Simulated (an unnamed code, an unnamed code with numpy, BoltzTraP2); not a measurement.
## What limits the mobility in BaO

Aim: how strongly do carriers in BaO couple to the lattice, and what mobility can be expected? The cell was relaxed beforehand at this level; its volume lies 14.0 % under that of the starting entry.

Calculated with the unnamed code; DFT LDA, scalar-relativistic, plane waves, PAW.

### Step 1. Starting point

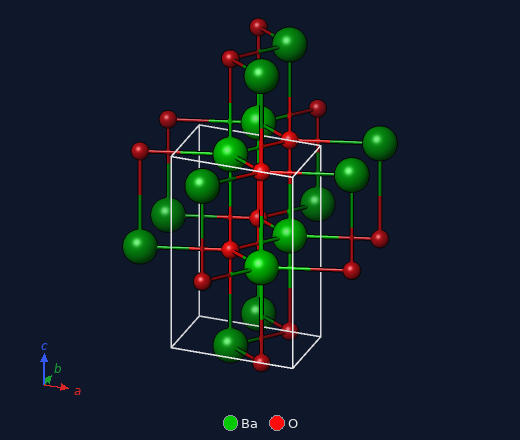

Start, viewed slightly off an axis; barium green, oxygen red. 1×2×1 cells are drawn. Some periodic images of atoms are drawn too.

### Step 2. Tighter thresholds

The runs that follow take small differences, which need a base closer to rest than an ordinary relaxation gives.

File input.yaml:

```yaml
crystal:
  lattice:
    - [4.4479890648, 0.0, 0.0]
    - [-2.2239945324, 3.8520715259, 0.0]
    - [0.0, 0.0, 5.4612545628]
  atoms:
    - { symbol: Ba, position: [0.6666666667, 0.3333333333, 0.4375] }
    - { symbol: Ba, position: [0.3333333333, 0.6666666667, 0.9375] }
    - { symbol: O, position: [0.6666666667, 0.3333333333, 0.9375] }
    - { symbol: O, position: [0.3333333333, 0.6666666667, 0.4375] }
kpoints:
  mp_grid: { grid: [9, 9, 6] }
hamiltonian:
  xc: lda
scf:
  occupations: { method: fixed }
output:
  forces: true
  stress: true
  eigenvalues: true
relax:
  adjacent_minimum: "off"
  f_tol: 0.001
  max_steps: 60
  cell: { stress_tol: 0.01 }
```

Launch:

```bash
dft run input.yaml --threads 2 --pin off --max-ram 5120MiB --backend cpu --events-out ev --progress --plain --runs-dir out
```

Numbers of over 12 decimals in the logs are rounded to 6 here.

The program printed:

```text
Engine: dft, aarch64-unknown-linux-gnu
Pseudopotentials: kind: paw
Pseudopotential: Ba, paw, valence charge 10, recommended cutoff 420 eV (normal), Ba.paw
Pseudopotential: O, paw, valence charge 6, recommended cutoff 420 eV (normal), O.paw
Functional definition: SPW92
  exchange = slater_x
  correlation = pw_c
Crystal: 4 atoms, lattice volume = 93.573 Å³
Basis set: ecut = 420 eV, 1849 PW (Γ)
[...]
cell:  # Å, volume = 93.5628 Å³
    - [4.448340, 0.0, 0.0]
    - [-2.224170, 3.852375, 0.0]
    - [0.0, 0.0, 5.459801]
  atoms:
    - { symbol: Ba, position: [0.666667, 0.333333, 0.4375] }
    - { symbol: Ba, position: [0.333333, 0.666667, 0.937500] }
    - { symbol: O, position: [0.666667, 0.333333, 0.937500] }
    - { symbol: O, position: [0.333333, 0.666667, 0.4375] }
[key lines of the parts left out:]
SCF converged after 6 iterations
Free energy (F): -12675.018935 eV
Fermi energy:    7.202502 eV
P = ⅓ Tr σ = 0.0017 GPa (0.017 kbar)
```

Run time: 9.6 s. Hardware: 2 threads of Arm Neoverse V2, shared host; peak memory 0.38 GiB; 19 s of CPU time.

Little changed from the start: no atom moved by 0.005 Å and no cell edge by 0.1 %.

This step gave:

| Property | Result |
| --- | --- |
| free energy | -12675.0189 eV |
| pressure | 0.001670 GPa |
| energy per atom | -3168.7547 eV |
| volume per atom | 23.39 Å³ |
| VBM k | 0, 0, 0 |
| CBM k | 0, 0, 0 |
| gap on the ground-state mesh | 2.007 eV |
| direct gap on the ground-state mesh | 2.007 eV |

### Step 3. Effective masses

The curvature is taken from levels at small steps around each extremum, in 13 directions and at two step lengths.

File input.yaml:

```yaml
crystal:
  lattice:
    - [4.4483395414, 0.0, 0.0]
    - [-2.2241697707, 3.8523750475, 0.0]
    - [0.0, 0.0, 5.4598007582]
  atoms:
    - { symbol: Ba, position: [0.6666666667, 0.3333333333, 0.4375] }
    - { symbol: Ba, position: [0.3333333333, 0.6666666667, 0.9375] }
    - { symbol: O, position: [0.6666666667, 0.3333333333, 0.9375] }
    - { symbol: O, position: [0.3333333333, 0.6666666667, 0.4375] }
kpoints:
  mp_grid: { grid: [9, 9, 6] }
hamiltonian:
  xc: lda
scf:
  occupations: { method: gaussian, width: 0.01 }
  n_extra_bands: 10
output:
  eigenvalues: true
  eigenstates:
    kpoints:
      - [0.0, 0.0, 0.0]
      - [0.005663802, -0.002831901, 0.0]
      - [0.0, 0.004904996, 0.0]
      - [0.0, 0.0, 0.006951634]
      - [0.004004913, 0.0014659, 0.0]
      - [0.004004913, -0.005470812, 0.0]
      - [0.004004913, -0.002002456, 0.004915548]
      - [0.004004913, -0.002002456, -0.004915548]
      [... 204 more points cut here ...]
checkpoint:
  read: start.run
  write: ck
  compress: false
  write_wavefunctions: false
  write_every: 100000
```

The program printed:

```text
[...]
Crystal: 4 atoms, lattice volume = 93.563 Å³
Basis set: ecut = 420 eV, 1849 PW (Γ)
Bands: 26, of which v1, the nominal top of the filled ones, is band 16 counted from 1 (15 counted from 0)
Symmetry: 24 space group operations
[...]
k-points: 48 of 486
[...]
--- Band table (eV; the first three rows and the last of 48) ---
  k-point 0: bands = [... 12 lower, 5.9714, 5.9714, 6.4971, 7.2025, 9.2093, 11.7492, 11.7492, 12.7565, ... 6 higher]
  k-point 1: bands = [... 12 lower, 5.9028, 5.9028, 6.1417, 6.8780, 9.4439, 12.0132, 12.0132, 12.3138, ... 6 higher]
  k-point 2: bands = [... 12 lower, 5.6463, 5.7405, 5.7405, 6.1856, 9.9522, 11.4595, 12.6924, 12.6924, ... 6 higher]
  k-point 47: bands = [... 12 lower, 5.7253, 5.7253, 6.9323, 6.9323, 10.3216, 10.3216, 13.0246, 13.0246, ... 6 higher]
[key lines of the parts left out:]
SCF converged after 3 iterations
Free energy (F): -12675.018935 eV
Fermi energy:    8.205885 eV
```

It took 10 s on 2 threads; peak memory 0.47 GiB.

This step gave:

```
gap                             : 2.007 eV
least direct gap at the extrema : 2.007 eV
```

Principal masses from central differences at 0.008 and 0.03 1/Å; none where several bands meet, where no mass tensor could be fitted or where the gap at the point is too small for a parabola. Band extrema:

| band | point | k1 | k2 | k3 | valleys in the zone | degeneracy | E - E_VBM (eV) | direct gap there (eV) | m1 (m_e) | m2 (m_e) | m3 (m_e) | DOS mass of one valley (m_e) | conductivity mass (m_e) | non-parabolicity (1/eV) |
| --- | --- | --- | --- | --- | --- | --- | --- | --- | --- | --- | --- | --- | --- | --- |
| conduction | Γ | 0 | 0 | 0 | 1 | 1 | 2.007 | 2.007 | 0.352 | 0.352 | 0.511 | 0.398 | 0.393 | - |
| conduction | K | 0.3333 | 0.3333 | 0 | 2 | 1 | 2.134 | 2.142 | 0.511 | 0.674 | 0.674 | 0.615 | 0.609 | - |
| valence | Γ | 0 | 0 | 0 | 1 | 1 | 0 | 2.007 | 0.399 | 3.12 | 3.12 | 1.57 | 0.953 | - |
| valence | K | 0.3333 | 0.3333 | 0 | 2 | 1 | -0.0078 | 2.142 | 1.14 | 1.15 | 3.33 | 1.63 | 1.46 | - |

The refined gap is 2.007 eV, within a few meV of the value on the ground-state mesh. Spin–orbit coupling is left out, and with these heavy atoms it can move the edges and change the masses.

### Step 4. Deformation potentials

Levels of different cells share no zero. Differences between bands need none; single edges are taken against the potential at the nuclei.

This step: DFT LDA, scalar-relativistic, plane waves, PAW (unnamed code with numpy post-processing).

Numbers from this step:

- modulus for uniform scaling (Voigt): 68.7 GPa
- conduction volume potential: 0.321 eV, from the electrostatic potential at the nuclei
- valence volume potential: -0.152 eV, from the electrostatic potential at the nuclei
- longitudinal constants: 83, 83, 130 GPa, along x, y and z of the run's Cartesian frame, ions relaxed
- effective acoustic potentials: 1.08, 3.44 eV, electrons and holes, as the scattering model takes them: the volume part, with a shear part where a uniaxial potential or b and d were obtained; below cubic symmetry the r.m.s. over the strain directions that were run, each counted once
- bulk modulus: 68.5 GPa
- volume deformation potential of the gap: 0.473 eV, dE_gap/dlnV
- pressure coefficient of the gap: -2.2 meV/GPa

Central differences at +-0.005; hydro per unit volume strain; mean over a degenerate set; potential at the nuclei: smooth potential under a Gaussian of 0.2 Å, mean over atoms; neither reference gives absolute potentials. Deformation, by row:

| strain | band | point | kx (Å⁻¹) | ky (Å⁻¹) | kz (Å⁻¹) | dE/d(strain), from the electrostatic potential at the nuclei (eV) | the same from the deepest semicore band (eV) | lowest branch less the mean (eV) | highest branch less the mean (eV) |
| --- | --- | --- | --- | --- | --- | --- | --- | --- | --- |
| hydro | conduction | Γ | 0 | 0 | 0 | 0.321 | - | - | - |
| hydro | conduction | K | -0.942 | 0 | 0 | 3.326 | - | - | - |
| hydro | valence | Γ | 0 | 0 | 0 | -0.152 | - | - | - |
| xx | conduction | Γ | 0 | 0 | 0 | -0.264 | - | - | - |
| xx | conduction | K | -0.942 | 0 | 0 | 4.005 | - | - | - |
| xx | valence | Γ | 0 | 0 | 0 | 1.991 | - | - | - |
| zz | conduction | Γ | 0 | 0 | 0 | 1.505 | - | - | - |
| zz | conduction | K | -0.942 | 0 | 0 | 1.977 | - | - | - |
| zz | valence | Γ | 0 | 0 | 0 | -4.433 | - | - | - |

One per cent more volume, by uniform scaling, moves the gap of 2.01 eV by +5 meV.

### Step 5. Linear response at Γ

The response to fields and displacements at Γ gives ε∞, the Born charges and the optical modes.

This step: DFT LDA, scalar-relativistic, plane waves, PAW (unnamed code).

input.yaml, the sections that differ from step 3:

```yaml
scf:
  occupations: { method: fixed }
output:
  eigenvalues: true
phonons:
  method: dfpt
  dielectric: true
  rigid_motions: translations
# crystal, kpoints, hamiltonian: as in step 3
# checkpoint: removed
```

The program printed:

```text
[...]
Crystal: 4 atoms, lattice volume = 93.563 Å³
Basis set: ecut = 420 eV, 1849 PW (Γ), exchange–correlation on 60×60×80 points (8 copies of the dense FFT grid, shifted against one another)
Bands: 20, of which v1, the nominal top of the filled ones, is band 16 counted from 1 (15 counted from 0)
[... 1 set-up line as in the run before ...]
k-points: 140 of 486 (irreducible under 2 space group operations, time reversal used)
[...]
optical modes at Γ + LO–TO along q̂ = [1.0000, 0.0000, 0.0000]:
      ω (cm⁻¹)  modes    IR ((D/Å)²/amu)
[...]
optical modes at Γ + LO–TO along q̂ = [0.0000, 1.0000, 0.0000]:
      ω (cm⁻¹)  modes    IR ((D/Å)²/amu)
[...]
optical modes at Γ + LO–TO along q̂ = [0.0000, 0.0000, 1.0000]:
      ω (cm⁻¹)  modes    IR ((D/Å)²/amu)
[...]
136.33      1             0.0000
        253.71      2             0.0000
        265.84      2            37.9041
        386.94      1            22.5509
[key lines of the parts left out:]
SCF converged after 8 iterations
Free energy (F): -12675.018937 eV
Fermi energy:    7.202504 eV
```

The job ended after 2 min (2 threads; peak memory 1.4 GiB).

Numbers from this step:

```
point group : 6/mmm
```

ε∞:

```
3.78 0.00 0.00
0.00 3.78 0.00
0.00 0.00 3.73
```

ε₀ (ions relaxed, fixed cell):

```
 9.89  0.00  0.00
 0.00  9.89  0.00
 0.00  0.00 47.38
```

Born charge (rows field, columns displacement) (e), principal values of the symmetric part by kind of site:

| atom | atoms with these values | low | middle | high | mean |
| --- | --- | --- | --- | --- | --- |
| Ba1 | 2 | 2.43 | 2.43 | 2.65 | 2.50 |
| O3 | 2 | -2.65 | -2.43 | -2.43 | -2.50 |

In full for O3:

```
-2.43  0.00  0.00
 0.00 -2.43  0.00
 0.00  0.00 -2.65
```

Transverse modes. Lines of the infrared spectrum (strongest = 100):

| position (cm⁻¹) | label | IR intensity ((D/A)^2/amu), degenerate modes summed, relative |
| --- | --- | --- |
| 72 | E2g | 0.0 |
| 108 | A2u | 59 |
| 132 | B1g | 0.0 |
| 136 | B1g | 0.0 |
| 254 | E2g | 0.0 |
| 266 | E1u | 100 |

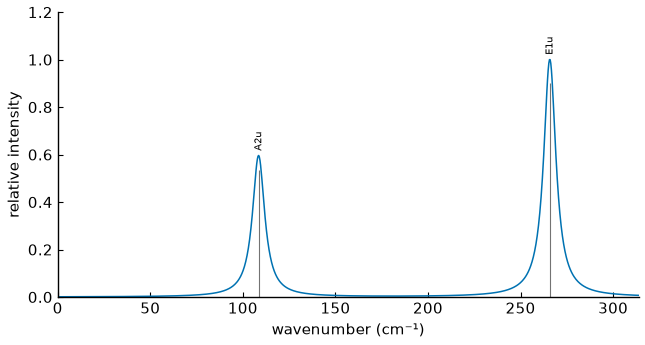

The infrared spectrum, broadened with Lorentzians of width 8 cm⁻¹; bars mark the lines.

No LO-TO term; unit eigenvectors of the mass-weighted matrix. The modes at Γ (shares of kinetic energy by element, %):

| mode | frequency (cm⁻¹) | symmetry | Ba % | O % |
| --- | --- | --- | --- | --- |
| 1 | 0.0 | - | 90 | 10 |
| 2 | 0.0 | - | 90 | 10 |
| 3 | 0.0 | - | 90 | 10 |
| 4 | 72.2 | E2g | 88 | 12 |
| 5 | 72.2 | E2g | 88 | 12 |
| 6 | 108.5 | A2u | 10 | 90 |
| 7 | 132.2 | B1g | 10 | 90 |
| 8 | 136.3 | B1g | 90 | 10 |
| 9 | 253.7 | E2g | 12 | 88 |
| 10 | 253.7 | E2g | 12 | 88 |
| 11 | 265.8 | E1u | 10 | 90 |
| 12 | 265.8 | E1u | 10 | 90 |

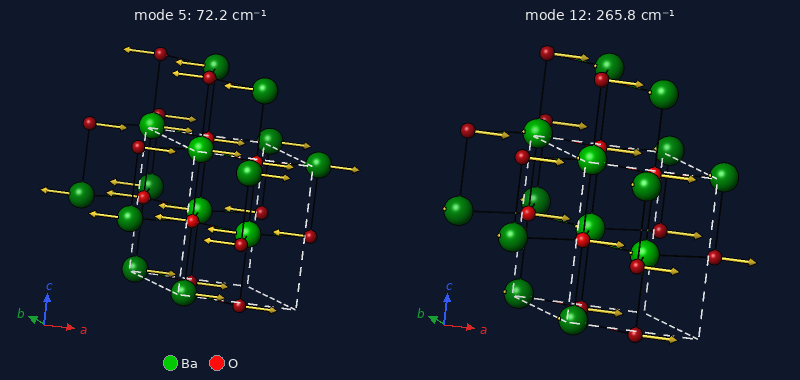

Displacement patterns of modes 5 and 12 at Γ; arrows are exaggerated. 1×2×1 cells are drawn. Some periodic images of atoms are drawn too.

The ions raise the dielectric constant from 3.76 to 22.4, as means over the axes. At Γ itself the modes leave out the LO-TO term; with it the longitudinal polar modes lie above their transverse partners.

### Step 6. Models fed with these numbers

The masses and dielectric data now enter closed formulas: Feynman's polaron for polar coupling, and, with the potentials and the stiffness, relaxation times for acoustic, polar and impurity scattering.

This step: DFT LDA, scalar-relativistic, plane waves, PAW (unnamed code with numpy post-processing).

This step gave:

| Quantity | Value |
| --- | --- |
| electron hydrogenic level | 10.7 meV, effective-mass donor or acceptor, conductivity mass and static constant |
| electron bohr radius | 30.2 Å |
| hole hydrogenic level | 25.9 meV, effective-mass donor or acceptor, conductivity mass and static constant |
| hole bohr radius | 12.4 Å |
| Wannier exciton binding | 268, 7.55 meV, with eps_inf and with eps_static |

Parabolic valleys; elastic rates added, polar scattering with in-scattering (Rode's ladder). Electrons at 300 K, model:

| n = N_ionised (cm^-3) | mobility (cm²/Vs) | \|S\| (uV/K) | conductivity (S/cm) | power factor (uW/cm K²) |
| --- | --- | --- | --- | --- |
| 1.00e15 | 75.3 | 918 | 0.0121 | 0.0102 |
| 1.00e16 | 75.1 | 719 | 0.12 | 0.0623 |
| 1.00e17 | 74 | 522 | 1.19 | 0.323 |
| 1.00e18 | 68 | 328 | 10.9 | 1.17 |
| 1.00e19 | 50.8 | 154 | 81.4 | 1.93 |
| 1.00e20 | 59.2 | 49 | 949 | 2.3 |

Isotropic Froehlich model, one effective LO mode; binding, v, w, mass and radius near 0 K, while the mobility takes v and w at 300 K. Polarons, by row:

| carrier | Froehlich alpha | alpha hw (meV) | Feynman binding energy (meV) | v | w | model mass v²/w² (band masses) | radius (Å) | Hellwarth mobility at 300 K (cm²/Vs) |
| --- | --- | --- | --- | --- | --- | --- | --- | --- |
| electron | 2.27 | 117 | 121 | 3.24 | 2.63 | 1.52 | 22.3 | 27.9 |
| hole | 4.51 | 232 | 251 | 3.81 | 2.2 | 3.01 | 7.44 | 3.06 |

300 K, model. The mobility, electron, mobility by carriers:

| carriers (cm^-3) | mobility, electron, mobility (cm²/Vs) |
| --- | --- |
| 1.0e15 | 75.3 |
| 1.0e16 | 75.1 |
| 1.0e17 | 74 |
| 1.0e18 | 68 |
| 1.0e19 | 50.8 |
| 1.0e20 | 59.2 |

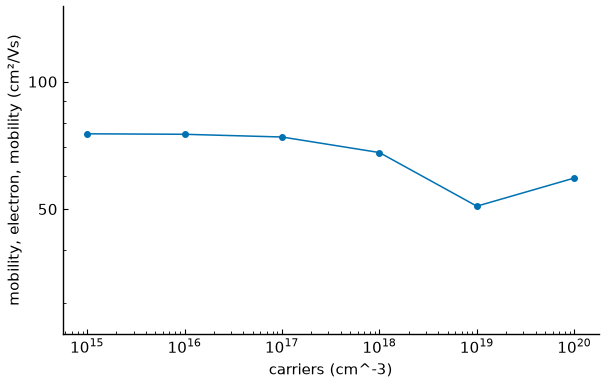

Mobility, electron, mobility, plotted against carriers.

Models at n = N_ionised = 1e16 cm^-3; no intervalley or optical deformation scattering. Table of electron mobility by temperature; values in cm²/Vs:

| temperature (K) | Hellwarth polaron | acoustic | polar optical | impurity | total |
| --- | --- | --- | --- | --- | --- |
| 100 | 679 | 2.7e5 | 5850 | 43000 | 4630 |
| 150 | 129 | 1.5e5 | 747 | 69700 | 722 |
| 200 | 58.7 | 96200 | 247 | 99100 | 244 |
| 300 | 27.9 | 52400 | 75.4 | 1.6e5 | 75.1 |
| 400 | 19.6 | 34000 | 41.1 | 2.4e5 | 41.1 |
| 500 | 15.9 | 24400 | 28.9 | 3.2e5 | 28.9 |
| 700 | 12.5 | 14700 | 19.8 | 4.9e5 | 19.8 |

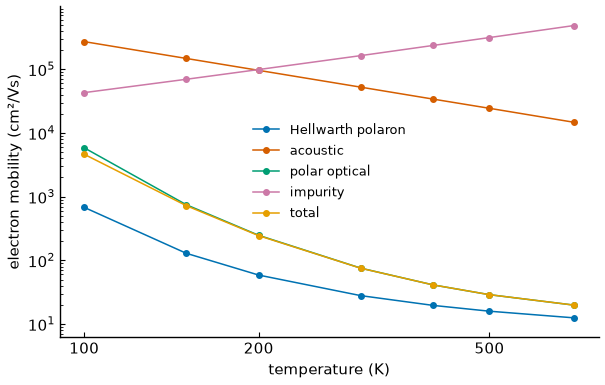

Electron mobility against temperature.

Models at n = N_ionised = 1e16 cm^-3; no intervalley or optical deformation scattering. Table of hole mobility, Hellwarth polaron by temperature:

| temperature (K) | hole mobility, Hellwarth polaron (cm²/Vs) |
| --- | --- |
| 100 | 76 |
| 150 | 14.4 |
| 200 | 6.44 |
| 300 | 3.06 |
| 400 | 2.22 |
| 500 | 1.88 |
| 700 | 1.59 |

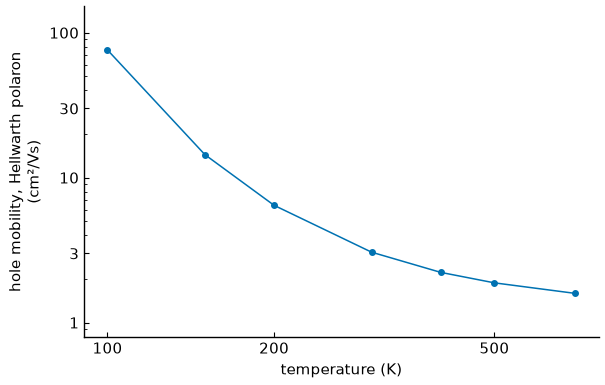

Hole mobility, Hellwarth polaron against temperature.

Formulas: α = (e²/4πε₀ħ)(1/ε∞ − 1/ε₀)√(m/2ħω) with the density-of-states mass of one valley; Feynman's variational v and w at temperature (Ōsaka), with Hellwarth's mobility on the conductivity mass; acoustic rate ∝ D² kT g(E)/C; Brooks–Herring impurities; elastic rates added at each energy, and the polar term solved with its in-scattering on Rode's ladder of energies E ± ħω; hydrogenic level 13.6 eV · m/ε₀² on the conductivity mass. The relaxation-time rows were computed again from the same inputs, since a first pass had left out the in-scattering and read low.

The models took:

| Property | Result |
| --- | --- |
| masses from | DFT LDA, scalar-relativistic, plane waves, PAW  |
| coupling from | DFT LDA, scalar-relativistic, plane waves, PAW  |
| ε∞ | 3.76  |
| ε static | 22.39  |
| LO energy | 51.55 meV, effective (Hellwarth-Biaggio B) |
| longitudinal modulus | 98.7 GPa |
| potential reference | electrostatic potential at the nuclei  |
| electron DOS mass | 0.398 m_e, one valley and band |
| electron conductivity mass | 0.393 m_e |
| electron valleys or bands | 1  |
| electron deformation potential | 1.08 eV (0.5 at least) |
| hole DOS mass | 1.57 m_e, one valley and band |
| hole conductivity mass | 0.953 m_e |
| hole valleys or bands | 1  |

### Step 7. What came out

```
electron polaron                           : α = 2.27, binding 121 meV, Hellwarth mobility (polar modes) 27.9 cm²/Vs at 300 K
hole polaron                               : α = 4.51, binding 251 meV, Hellwarth mobility (polar modes) 3.06 cm²/Vs at 300 K
electron mobility, model, 300 K, 1e17 cm⁻³ : 74 cm²/Vs
electron hydrogenic level                  : 10.7 meV, effective-mass donor or acceptor, conductivity mass and static constant
electron bohr radius                       : 30.2 Å
hole hydrogenic level                      : 25.9 meV, effective-mass donor or acceptor, conductivity mass and static constant
hole bohr radius                           : 12.4 Å
Wannier exciton binding                    : 268, 7.55 meV, with eps_inf and with eps_static
```

The relaxation-time mobilities include in-scattering, computed again from the inputs after a first pass without it. Both carriers couple with intermediate strength, and form large polarons of raised mass. No relaxation-time mobility is given for the hole: its polar coupling is too strong for a scattering picture. The continuum model cannot tell whether a carrier traps itself on a few atoms, as holes do in many halides and oxides. Two models stand side by side: the polaron model dresses the carrier and counts polar modes alone, while the relaxation-time model keeps the bare mass and adds acoustic and impurity scattering, so their mobilities need not agree. Hellwarth's formula also reads low where kT is well under the phonon energy, by about 3kT/2ħω. For electrons at 300 K and 1e16 cm⁻³ the polar optical scattering limits the model's mobility. The pressure coefficient in the table follows from the strain along each axis, since pressure strains this cell unevenly. The masses differ strongly by direction, which one averaged mobility hides. These are closed-form models on parabolic, isotropic bands, good for trends. They leave out intervalley, optical deformation and piezoelectric scattering, so where polar coupling is weak the mobilities can be several times too high, for holes up to ten times. The order of the valleys is fragile: by their volume potentials in LDA the K valley drops below the Γ valley at a volume change of about -4.2 %. Semilocal functionals usually give gaps that are too small, and light masses that are too light along with them. Spin–orbit coupling is left out, which can shift and split bands of the heavier elements. Heavy hole masses rest on level differences of a few meV, which the changing plane-wave count disturbs at this cutoff; they can be off by a quarter. Below cubic symmetry pressure strains the axes unequally, so the pressure coefficient is built from the potentials along the axes and differs from −a/B.

[Launcher and loader lines and one remark on files are left out of these logs.]

[Logs are printed without paths, hosts, clocks, repeated set-up lines and the standing remarks that a program may print on its own settings, such as how far it seeks lower states.]

[Hosts, paths, dates, database ids (printed as entryN), source tags and the programs' standing remarks are cut or masked in the printed files.]
